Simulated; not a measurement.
**Single-point calculation of CH5NSeSi**

- system: CH5NSeSi, SMILES C=N[SiH2][SeH]
- method: RKS B97M-V/cc-pVTZ

The geometry comes from this level: PBE0-D4/def2-TZVP. Figures and captions count atoms from 1; the log counts them from 0 in places.

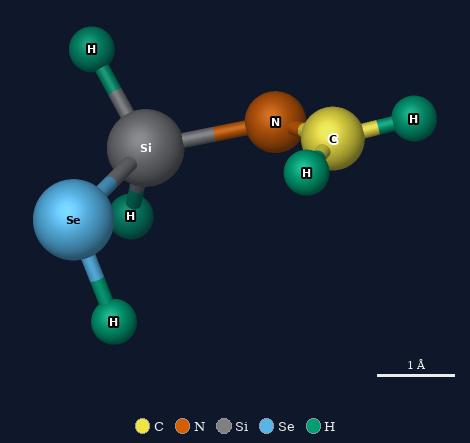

**Figure 1.** The structure as given in the input (ball-and-stick view, seen at a tilt).

Input:
```yaml
crystal:
  periodic: [false, false, false]
  atoms:
    - {symbol: C, position_ang: [1.054486, 1.194230, -0.609387]}
    - {symbol: N, position_ang: [1.141304, -0.045851, -0.424442]}
    - {symbol: Si, position_ang: [-0.138622, -1.112898, 0.057048]}
    - {symbol: Se, position_ang: [-2.182283, -0.135783, 0.388995]}
    - {symbol: H, position_ang: [0.123904, 1.767704, -0.480491]}
    - {symbol: H, position_ang: [1.936144, 1.766089, -0.919576]}
    - {symbol: H, position_ang: [0.300310, -1.781741, 1.302621]}
    - {symbol: H, position_ang: [-0.347675, -2.087071, -1.038217]}
    - {symbol: H, position_ang: [-1.799068, 0.389123, 1.706350]}
basis:
  gaussian: {orbitals: cc-pVTZ}
hamiltonian: {xc: {name: B97M-V}}
output: {forces: true}
```

Machine: 4 threads of Arm Neoverse V1, 23 GiB of memory available, shared host.

Run as:
```bash
dft run in.yaml --threads 4 --pin off --events-out ev --progress --plain --max-ram 10444MiB
```

The program's output:
```
Functional definition: B97M-V
  name "B97M-V"
  cite "Mardirossian & Head-Gordon, J. Chem. Phys. 142, 074111 (2015) doi:10.1063/1.4907719"
  cite "Becke, J. Chem. Phys. 107, 8554 (1997) doi:10.1063/1.475007"
  cite "Vydrov & Van Voorhis, J. Chem. Phys. 133, 244103 (2010) doi:10.1063/1.3521275"
  # Of w^i u^j: cxij and so on, Table III.
  parameter cx00 = 1.000
  parameter cx01 = 1.308
  parameter cx02 = 1.901
  parameter cx10 = 0.416
  parameter cx11 = 3.070
  parameter css00 = 1.000
  parameter css02 = -1.855
  parameter css10 = -5.668
  parameter css32 = -20.497
  parameter css42 = -20.364
  parameter cos00 = 1.000
  parameter cos01 = 1.573
  parameter cos03 = -6.298
  parameter cos10 = 2.535
  parameter cos32 = -6.427
  parameter b = 6.0
  parameter c = 0.01
  gx(w, u) = cx00 + cx01*u + cx02*u^2 + (cx10 + cx11*u)*w
  gss(w, u) = css00 + css02*u^2 + css10*w + (css32*w^3 + css42*w^4)*u^2
  gos(w, u) = cos00 + cos01*u + cos03*u^3 + cos10*w + cos32*w^3*u^2
  exchange = spin_sum(e_x_unif_s*gx(b97_w, b97_u_x))
  correlation = spin_sum(e_c_pw_mod_same_spin*gss(b97_w, b97_u_same))
      + integral(e_c_pw_mod_opposite_spin*gos(b97_w_opposite, b97_u_opposite)) + vv10(b, c)
1294 factors; their error is unknown
mean field evaluation 1: about -75818.9328 eV, gradient 5.0e1 eV
mean field evaluation 2: about -75799.4601 eV, gradient 9.7e1 eV
mean field evaluation 4: about -75824.2212 eV, gradient 1.0e1 eV
mean field evaluation 8: about -75824.4753 eV, gradient 2.2e-1 eV
mean field evaluation 16: about -75824.4318 eV, gradient 3.4e-4 eV
mean field -75824.43175238 eV, -2786.4964712543 hartree, gradient 8.8e-5 eV, S^2 0.000000; 0 other end points of the search recorded, 0 dependent functions left out
the calculation of the forces begins
reference -75824.43181160 eV, -2786.4964734304 hartree; 33, 33 occupied and 174, 174 virtual orbitals, 1294 factors
Total energy: -75824.43181160 eV, -2786.4964734304 hartree
Atom 0 at     1.054486     1.194230    -0.609387 Å, force    -0.005203     0.064157    -0.010300 eV/Å
Atom 1 at     1.141304    -0.045851    -0.424442 Å, force     0.080737     0.077878    -0.029049 eV/Å
Atom 2 at    -0.138622    -1.112898     0.057048 Å, force    -0.039535     0.008422    -0.003589 eV/Å
Atom 3 at    -2.182283    -0.135783     0.388995 Å, force    -0.029616     0.015509     0.075384 eV/Å
Atom 4 at     0.123904     1.767704    -0.480491 Å, force     0.178694    -0.046416    -0.033756 eV/Å
Atom 5 at     1.936144     1.766089    -0.919576 Å, force    -0.190282    -0.094241     0.062361 eV/Å
Atom 6 at     0.300310    -1.781741     1.302621 Å, force     0.008954    -0.012049    -0.028478 eV/Å
Atom 7 at    -0.347675    -2.087071    -1.038217 Å, force     0.021211    -0.003826     0.022541 eV/Å
Atom 8 at    -1.799068     0.389123     1.706350 Å, force    -0.024959    -0.009434    -0.055115 eV/Å
Dipole moment:     0.064904     0.278349     0.051926 e Å
```

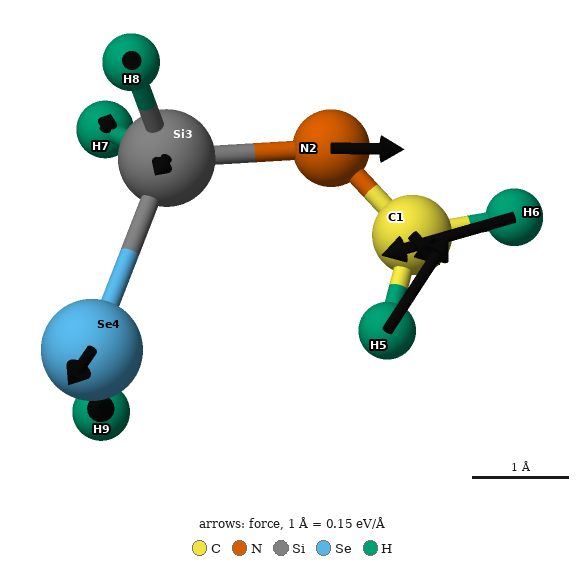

**Figure 2.** Forces on the atoms as black arrows (ball-and-stick view, seen at a tilt; atoms are numbered from 1 in the order of the input). The largest act on H6 (0.22 eV/Å); H5 (0.19 eV/Å); N2 (0.12 eV/Å); Se4 (0.08 eV/Å). The geometry is not a stationary point of this energy.

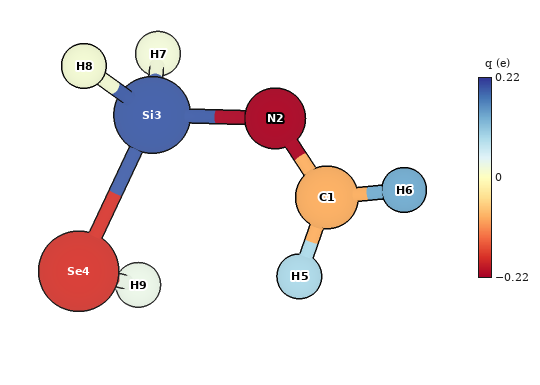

**Figure 3.** Mulliken charges, as the colour of each atom (ball-and-stick view, seen at a tilt; atoms are numbered from 1 in the order of the input; Mulliken charges depend strongly on the basis). By element: C −0.09, N −0.21, Si +0.19, Se −0.18 and H +0.02 to +0.13 e.

Results in brief:

| quantity | value |
| --- | --- |
| outcome | converged |
| total energy | −75824.4318 eV |
| SCF solution under orbital rotations | stable |
| largest force (length of the vector) | 0.221 eV/Å |
| dipole moment | 1.40 D |
| wall time | 9.5 s (CPU time 36 s) |
| peak memory | 0.41 GiB |
